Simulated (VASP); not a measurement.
# TaFe₂ seen along its three axes

TaFe₂ (space group P6₃/mmc, No. 194), a = 4.807 Å and c = 7.822 Å. This is the relaxed structure, by SCAN in VASP.

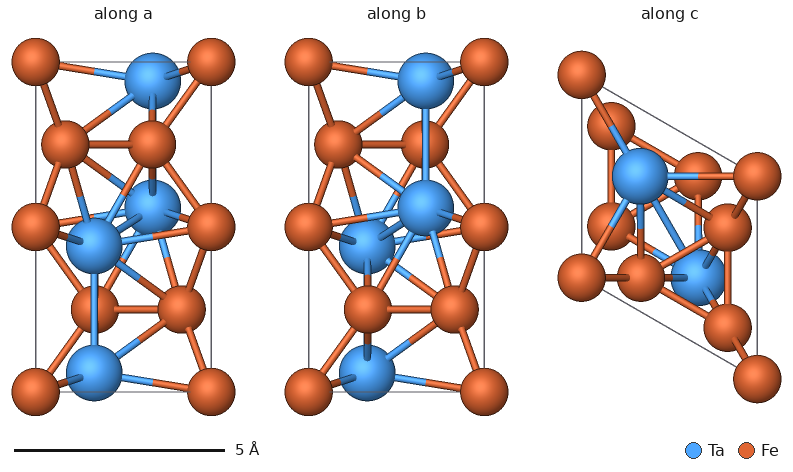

Down c the outline of the cell is a rhombus with angles of 60° and 120°, 4.81 Å on a side. The other two views show the cell's height c = 7.82 Å.

Atoms that lie behind one another merge in such a view: the 22 balls drawn show at 14 places down a, 14 places down b and 12 places down c.

Measured cost: 24 min on 8 MPI ranks of Intel Xeon Platinum 8259CL at 2.50GHz (Skylake/Cascade Lake), shared host (VASP, cell relaxation, SCAN, spin-polarised, TaFe2, 12 atoms, k-mesh 5×5×3, cutoff 520 eV).
